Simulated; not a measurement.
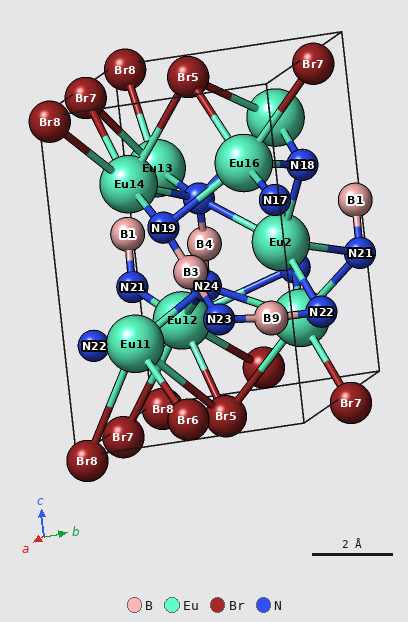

*The structure (ball-and-stick view of the cell of the calculation, seen slightly off an axis; atoms are numbered from 1 in the order of the input). An atom can appear more than once, as a periodic image.*

**Single-point calculation of Eu2BBrN2 (part 1 of 2)**

System: Eu2BBrN2 (defect cell, 24 atoms in the cell).
Method: DFT PBE+U, scalar-relativistic, plane waves, PAW, Ueff = 6 eV on Eu f, spin-polarised.

The structure derives from a Materials Project entry. It belongs to a series of runs on one base structure; here: search for the state of the open shells. Figures and captions count atoms from 1; the log counts them from 0 in places.

The input
```yaml
crystal:
  lattice:
    - [4.0885425026, -7.0815633434, 1.3e-09]
    - [-4.0885425026, -7.0815633434, 1.3e-09]
    - [0.0, -4.7210422306, -8.9962797403]
  atoms:
    - { symbol: B, position: [0.0410435355, -0.0080907234, 0.5109562245] }
    - { symbol: Eu, position: [0.4791523182, -0.1955346739, 0.4736606429], spin: 6.0 }
    - { symbol: B, position: [-0.0376545336, 0.5688977673, 0.4824110631] }
    - { symbol: B, position: [0.4452314146, 0.4610425468, 0.497589069] }
    - { symbol: Br, position: [0.521497152, 0.4975578187, -0.0027895712] }
    - { symbol: Br, position: [-0.011999801, 0.4978247048, 0.0588518155] }
    - { symbol: Br, position: [0.4920573946, 0.0343424879, -0.0221530541] }
    - { symbol: Br, position: [0.007325885, 0.0482229136, -0.0145918403] }
    - { symbol: B, position: [0.8219660824, 0.8463574787, 0.2977710097] }
    - { symbol: Eu, position: [0.2748619615, 0.7819650917, 0.2208094522], spin: 7.41 }
    - { symbol: Eu, position: [0.7848699872, 0.2329663992, 0.2779674976], spin: 7.41 }
    - { symbol: Eu, position: [0.3042755884, 0.2772763867, 0.2686036881], spin: 7.41 }
    - { symbol: Eu, position: [0.259838439, 0.2256874978, 0.7159422695], spin: 7.41 }
    - { symbol: Eu, position: [0.7366236074, 0.2642421023, 0.7378216438], spin: 7.41 }
    - { symbol: Eu, position: [0.2011107628, 0.7434322584, 0.8039725573], spin: 7.41 }
    - { symbol: Eu, position: [0.71927097, 0.7658951514, 0.7471699013], spin: 7.41 }
    - { symbol: "N", position: [0.9332994851, 0.9578851221, 0.6516403824] }
    - { symbol: "N", position: [0.4201574676, 0.9134872112, 0.6810675222] }
    - { symbol: "N", position: [0.9401732994, 0.4650233298, 0.6207765404] }
    - { symbol: "N", position: [0.4468834553, 0.4592085966, 0.6317574932] }
    - { symbol: "N", position: [0.1514117515, 0.0254408201, 0.3688698268] }
    - { symbol: "N", position: [0.6694264518, 0.0122731934, 0.2764415495] }
    - { symbol: "N", position: [-0.0180145644, 0.6770416931, 0.3354088817] }
    - { symbol: "N", position: [0.4373950193, 0.4440354662, 0.3737021638] }
  host:
    lattice:
      - [2.0442712513, 1.1802605589, 8.996279741]
      - [-2.0442712513, 1.1802605589, 8.996279741]
      - [0.0, -2.3605211128, 8.9962797416]
    atoms:
      - { symbol: B, position: [0.5, 0.5, 0.5] }
      - { symbol: Br, position: [0.0, 0.0, 0.0] }
      - { symbol: Eu, position: [0.2482942707, 0.2482942707, 0.2482942707] }
      - { symbol: Eu, position: [0.7517057293, 0.7517057293, 0.7517057293] }
      - { symbol: "N", position: [0.4499940845, 0.4499940845, 0.4499940845] }
      - { symbol: "N", position: [0.5500059155, 0.5500059155, 0.5500059155] }
basis:
  ecutwfc: 420
  xc_grid: 2
kpoints:
  mp_grid: { grid: [1, 1, 1], shift: [0.0, 0.0, 0.0] }
hamiltonian:
  xc: pbe
  hubbard: { sites: [{ species: Eu, l: f, u_eff: 6.0 }] }
scf:
  occupations: { method: gaussian, width: 0.02 }
output:
  forces: true
  stress: false
  eigenvalues: true
  populations: true
magnetization:
  spin_polarized: true
```

Run as:
```bash
dft run input.yaml --threads 8 --pin off --max-ram 14336MiB --backend cpu --events-out ev --progress --plain --runs-dir out
```

What the program printed
```
B: projections on atomic orbitals take those of the free atom [He] 2s2 2p1, of charge +0.00 (hamiltonian.pseudopotentials.projection_atoms); the dataset's partial waves leave at most 3.0e-9 of an orbital's norm unspanned inside its sphere
Eu: projections on atomic orbitals take those of the free atom [Kr 4d10] 4f7 5s2 5p6 5d0 6s2, of charge +0.00 (hamiltonian.pseudopotentials.projection_atoms); the dataset's partial waves leave at most 1.0e-3 of an orbital's norm unspanned inside its sphere
Br: projections on atomic orbitals take those of the free atom [Ar 3d10] 4s2 4p5, of charge +0.00 (hamiltonian.pseudopotentials.projection_atoms); the dataset's partial waves leave at most 2.8e-6 of an orbital's norm unspanned inside its sphere
N: projections on atomic orbitals take those of the free atom [He] 2s2 2p3, of charge +0.00 (hamiltonian.pseudopotentials.projection_atoms); the dataset's partial waves leave at most 9.3e-9 of an orbital's norm unspanned inside its sphere
Engine: dft, x86_64-unknown-linux-gnu
Pseudopotentials: kind: paw
Pseudopotential: B, paw, valence charge 3, recommended cutoff 420 eV (normal), B.paw
Pseudopotential: Eu, paw, valence charge 17, recommended cutoff 420 eV (normal), Eu.paw
Pseudopotential: Br, paw, valence charge 7, recommended cutoff 420 eV (normal), Br.paw
Pseudopotential: N, paw, valence charge 5, recommended cutoff 420 eV (normal), N.paw
Functional definition: PBE
  parameter kappa = 0.804
  parameter beta = 0.06672455060314922
  exchange = pbe_x(kappa = kappa, mu = beta*pi^2/3)
  correlation = pbe_c(beta = beta)
Crystal: 24 atoms, lattice volume = 520.943 Å³
Basis set: ecut = 420 eV, 10189 PW (Γ), exchange–correlation on 120×120×144 points (8 copies of the dense FFT grid, shifted against one another)
Bands: 165, of which v1, the nominal top of the filled ones, is band 108 counted from 1 (107 counted from 0)
Symmetry: 1 space group operations
Space group: P1 (ITA 1), of the structure as read, at distance tolerance 8.0e-5 Å
Magnetic group: BNS 1.1 (UNI 1), of the structure as read, at distance tolerance 8.0e-5 Å
k-points: 1
Non-local potential: B, projectors of the file, l = 0: 2, l = 1: 2, l = 2: 1
Non-local potential: Eu, projectors of the file, l = 0: 3, l = 1: 2, l = 2: 2, l = 3: 3
Non-local potential: Br, projectors of the file, l = 0: 2, l = 1: 2, l = 2: 2
Non-local potential: N, projectors of the file, l = 0: 2, l = 1: 2, l = 2: 1
PAW form: soft (Blöchl's): semilocal exchange-correlation on the pseudo side does not see the compensation charge
PAW one-centre angular grid: B, 110 points (default); XC on 64 Gauss nodes
PAW one-centre angular grid: Eu, 590 points (default); XC on 64 Gauss nodes
PAW one-centre angular grid: Br, 110 points (default); XC on 64 Gauss nodes
PAW one-centre angular grid: N, 110 points (default); XC on 64 Gauss nodes
Initial density: superposition of atomic densities (chi_scale 0.1, normalization cell, long waves kept (reshape's long-wave potential 0.36 eV rms))
Starting moments: Σ|m| = 57.87 μB on 8 of 24 sites
Initial wavefunctions: pseudopotential atomic-orbital guess
Functional: x = pbe(κ = 0.804, μ = 0.2195149727645171), c = pbe(β = 0.06672455060314922)
SCF iter   1: F=—  HF=-84994.008887 eV  |F-HF|=—  |Δ(HF+E_count)|=         —  Δρ=2.49e-1 (↑2.49e-1 ↓1.97e-1)  dr2=1.00e2  dr2_m=2.24e2  M=56.000 μB ∫|m|=57.739 μB  β_m=1.00  ethr=3.10e-3  ⟨swp⟩=8.0  Hψ=1448  notcnv=0  defer=12
preconditioner: auto → Resta (q_TF=auto, 2.356 Å⁻¹)  ε∞=3.8  [insulator: Δε(μ)=0.708 eV  Ē_g=13.720 eV  σ=0.020 eV  W_gap=1.00  n_scr=96 (ndim 8)  ℏωp=23.0 eV  f_vac=0.003  D(μ)=0.00/eV (n_scr^D=0)  ε∞_Penn≈3.8]
spin=Collinear: Resta preconditioning applied to the charge; magnetization (m = ρ↑ − ρ↓) channel mixes plain (no charge-response kernel on spin).
SCF iter   2: F=—  HF=-84926.519137 eV  |F-HF|=—  |Δ(HF+E_count)|=    6.75e1  Δρ=4.62e-2 (↑4.62e-2 ↓2.95e-2)  dr2=2.63e1  dr2_m=3.71e0  M=56.000 μB ∫|m|=57.152 μB  β_m=1.00  ethr=3.10e-3  ⟨swp⟩=6.5  Hψ=959  notcnv=0  defer=46
SCF iter   3: F=—  HF=-84940.981678 eV  |F-HF|=—  |Δ(HF+E_count)|=    1.45e1  Δρ=1.62e-2 (↑1.62e-2 ↓1.37e-2)  dr2=4.74e0  dr2_m=7.46e-2  M=56.000 μB ∫|m|=57.171 μB  β_m=1.00  ethr=3.10e-3  ⟨swp⟩=8.0  Hψ=1254  notcnv=0  defer=56
SCF iter   4: F=—  HF=-84962.713798 eV  |F-HF|=—  |Δ(HF+E_count)|=    2.17e1  Δρ=6.77e-3 (↑6.26e-3 ↓6.77e-3)  dr2=1.11e0  dr2_m=3.73e-2  M=56.000 μB ∫|m|=57.171 μB  β_m=0.30  ethr=2.19e-3  ⟨swp⟩=10.0  Hψ=1093  notcnv=0  defer=46
SCF iter   5: F=—  HF=-84975.531382 eV  |F-HF|=—  |Δ(HF+E_count)|=    1.28e1  Δρ=6.08e-3 (↑5.12e-3 ↓6.08e-3)  dr2=3.49e-1  dr2_m=8.42e-2  M=56.000 μB ∫|m|=57.162 μB  β_m=0.30  ethr=5.16e-4  ⟨swp⟩=6.5  Hψ=782  notcnv=0  defer=47
SCF iter   6: F=—  HF=-84980.633477 eV  |F-HF|=—  |Δ(HF+E_count)|=    5.10e0  Δρ=4.82e-3 (↑4.74e-3 ↓4.82e-3)  dr2=8.51e-2  dr2_m=9.31e-2  M=56.000 μB ∫|m|=57.136 μB  β_m=0.30  ethr=1.62e-4  ⟨swp⟩=5.5  Hψ=791  notcnv=0  defer=53
SCF iter   7: F=—  HF=-84983.647266 eV  |F-HF|=—  |Δ(HF+E_count)|=    3.01e0  Δρ=4.19e-3 (↑3.62e-3 ↓4.19e-3)  dr2=1.70e-2  dr2_m=6.94e-2  M=56.000 μB ∫|m|=57.126 μB  β_m=0.30  ethr=3.94e-5  ⟨swp⟩=4.5  Hψ=752  notcnv=0  defer=56
SCF iter   8: F=—  HF=-84984.996236 eV  |F-HF|=—  |Δ(HF+E_count)|=    1.35e0  Δρ=3.48e-3 (↑3.48e-3 ↓3.35e-3)  dr2=5.06e-3  dr2_m=5.40e-2  M=56.000 μB ∫|m|=57.127 μB  β_m=0.30  ethr=7.85e-6  ⟨swp⟩=4.0  Hψ=698  notcnv=0  defer=54
SCF iter   9: F=—  HF=-84985.645327 eV  |F-HF|=—  |Δ(HF+E_count)|=   6.49e-1  Δρ=2.84e-3 (↑2.84e-3 ↓2.70e-3)  dr2=9.65e-4  dr2_m=3.65e-2  M=56.000 μB ∫|m|=57.131 μB  β_m=0.30  ethr=2.34e-6  ⟨swp⟩=4.0  Hψ=646  notcnv=0  defer=53
SCF iter  10: F=—  HF=-84985.956786 eV  |F-HF|=—  |Δ(HF+E_count)|=   3.11e-1  Δρ=2.18e-3 (↑2.18e-3 ↓2.18e-3)  dr2=1.78e-4  dr2_m=2.27e-2  M=56.000 μB ∫|m|=57.139 μB  β_m=0.30  ethr=4.47e-7  ⟨swp⟩=3.5  Hψ=731  notcnv=0  defer=51
Mixer restart at iter 10: flushing history
spin-set hold released at iteration 10 (site moments contracting): the magnetisation degrees of freedom join the quasi-Newton model from the next iteration; the mixer history was flushed
SCF iter  11: F=—  HF=-84986.112323 eV  |F-HF|=—  |Δ(HF+E_count)|=   1.56e-1  Δρ=1.75e-3 (↑1.69e-3 ↓1.75e-3)  dr2=1.25e-4  dr2_m=1.41e-2  M=56.000 μB ∫|m|=57.145 μB  β_m=0.65  ethr=8.24e-8  ⟨swp⟩=4.0  Hψ=744  notcnv=0  defer=50
SCF iter  12: F=—  HF=-84986.273809 eV  |F-HF|=—  |Δ(HF+E_count)|=   1.61e-1  Δρ=5.45e-4 (↑5.45e-4 ↓2.79e-4)  dr2=3.24e-4  dr2_m=8.00e-4  M=56.000 μB ∫|m|=57.164 μB  β_m=0.79  ethr=5.78e-8  ⟨swp⟩=4.0  Hψ=868  notcnv=0  defer=53
SCF iter  13: F=—  HF=-84986.274127 eV  |F-HF|=—  |Δ(HF+E_count)|=   3.18e-4  Δρ=1.86e-4 (↑1.86e-4 ↓1.33e-4)  dr2=3.63e-4  dr2_m=2.82e-5  M=56.000 μB ∫|m|=57.172 μB  β_m=0.67  ethr=5.78e-8  ⟨swp⟩=5.0  Hψ=655  notcnv=0  defer=47
SCF iter  14: F=—  HF=-84986.273962 eV  |F-HF|=—  |Δ(HF+E_count)|=   1.64e-4  Δρ=4.98e-5 (↑3.24e-5 ↓4.98e-5)  dr2=1.46e-5  dr2_m=4.61e-6  M=56.000 μB ∫|m|=57.174 μB  β_m=0.83  ethr=5.78e-8  ⟨swp⟩=4.0  Hψ=574  notcnv=0  defer=46
SCF iter  15: F=—  HF=-84986.274764 eV  |F-HF|=—  |Δ(HF+E_count)|=   8.01e-4  Δρ=4.66e-5 (↑4.66e-5 ↓1.25e-5)  dr2=1.12e-5  dr2_m=2.77e-6  M=56.000 μB ∫|m|=57.175 μB  β_m=0.62  ethr=6.77e-9  ⟨swp⟩=3.0  Hψ=643  notcnv=0  defer=49
SCF iter  16: F=—  HF=-84986.274759 eV  |F-HF|=—  |Δ(HF+E_count)|=   4.28e-6  Δρ=8.91e-6 (↑8.91e-6 ↓8.62e-6)  dr2=3.27e-7  dr2_m=3.24e-7  M=56.000 μB ∫|m|=57.176 μB  β_m=0.81  ethr=5.19e-9  ⟨swp⟩=3.0  Hψ=609  notcnv=0  defer=46
SCF iter  17: F=—  HF=-84986.274760 eV  |F-HF|=—  |Δ(HF+E_count)|=   8.90e-7  Δρ=6.62e-6 (↑6.62e-6 ↓2.75e-6)  dr2=4.67e-7  dr2_m=3.86e-8  M=56.000 μB ∫|m|=57.177 μB  β_m=0.64  ethr=4.63e-11  ⟨swp⟩=28.5  Hψ=3309  notcnv=0
SCF iter  18: F=-84986.274760 eV  HF=-84986.274760 eV  |F-HF|=2.95e-9  |Δ(HF+E_count)|=   4.08e-8  Δρ=9.69e-7 (↑9.16e-7 ↓9.69e-7)  dr2=1.98e-8  dr2_m=1.77e-9  M=56.000 μB ∫|m|=57.177 μB  ethr=4.63e-11  ⟨swp⟩=4.5  Hψ=1252  notcnv=0
SCF 1 converged in 18 iterations: F = -84986.274760 eV  dr2 = 1.98e-8
  greatest PAW one-centre occupation: 1.000 electrons in one spin orbital (limit 2), on the Eu atom at site 1 (counted from 0), in its partial waves of l = 0
```

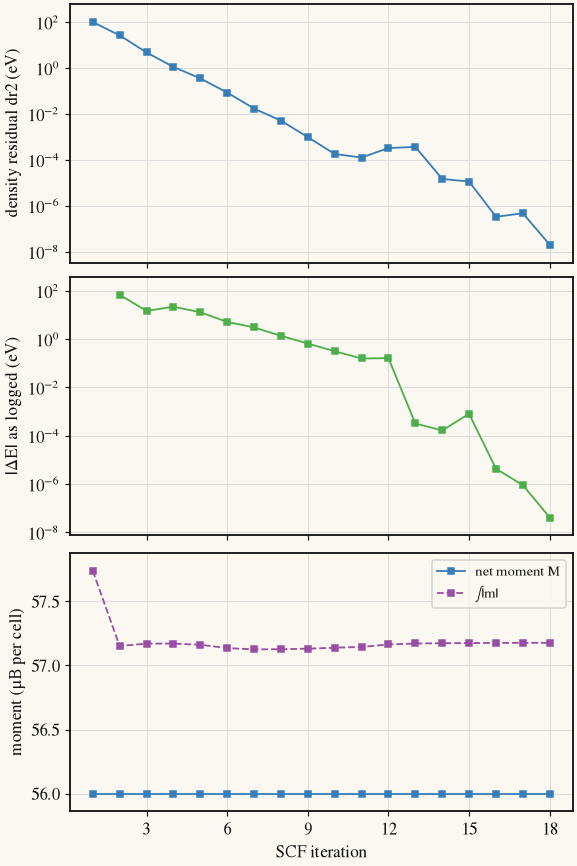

*Convergence of the self-consistent field: density residual dr2, size of the energy change and magnetic moment against the SCF iteration.*

The residual comes down, with one marked jump up, by a factor of about 2.5, at step 12. The net moment stays at 56.0 μB per cell.

```
SCF converged after 18 iterations
Magnetization: 56.0000 μB (136.0000 up, 80.0000 down)
Absolute magnetization: 57.1767 μB (∫|ρ↑−ρ↓|, with the PAW one-centre terms)
Spin contamination: 0.0835 ħ² per cell (⟨S²⟩ above its minimum at these occupations)
Per-site moments (μB) at R_I (Å): [(-0.0018542794955200548, 0.5546730438408868), (6.66792775232518, 0.9875492084341427), (-0.0007008072731344591, 0.5407291659867002), (-0.0008600432141648577, 0.5568580707201086), (-0.016663515357319674, 1.2554183174019269), (-0.01595248014602139, 1.2475084730343486), (-0.016379445611462908, 1.2742916950102654), (-0.020297225395125757, 1.24527818981426), (0.00031855550906060816, 0.5428893792252608), (6.745810042951979, 1.0394155518685766), (6.704569734544822, 1.0007601152552785), (6.788499730626449, 1.067861369604842), (6.619880163204129, 0.9557930463676203), (6.724925089560186, 1.0280335334866144), (6.7131062320466235, 1.009925929654392), (6.660332632259006, 0.9768268499095117), (-0.028897210685330205, 0.5546730438408868), (-0.1848700773161368, 0.9557930463676203), (-0.020139214417554535, 0.5407291659867002), (-0.033948555795721945, 0.5620721464083236), (-0.03525690652454161, 0.5616489096575479), (-0.025039818542356637, 0.5428893792252608), (-0.008055293424486553, 0.5722242780492452), (-0.0317045843677803, 0.5568580707201086)]
Free energy (F): -84986.274760 eV
Harris-Foulkes:  -84986.274760 eV  (|F-HF|=2.95e-9)
```

Time and hardware: the PBE+U single point behind this (24 atoms in its input) took 3.5 s (wall time) on 8 threads of AMD EPYC 9R45 (Zen 5), with a peak memory of 1.1 GiB. The machine was shared, so the time is rough. The program was a development build.
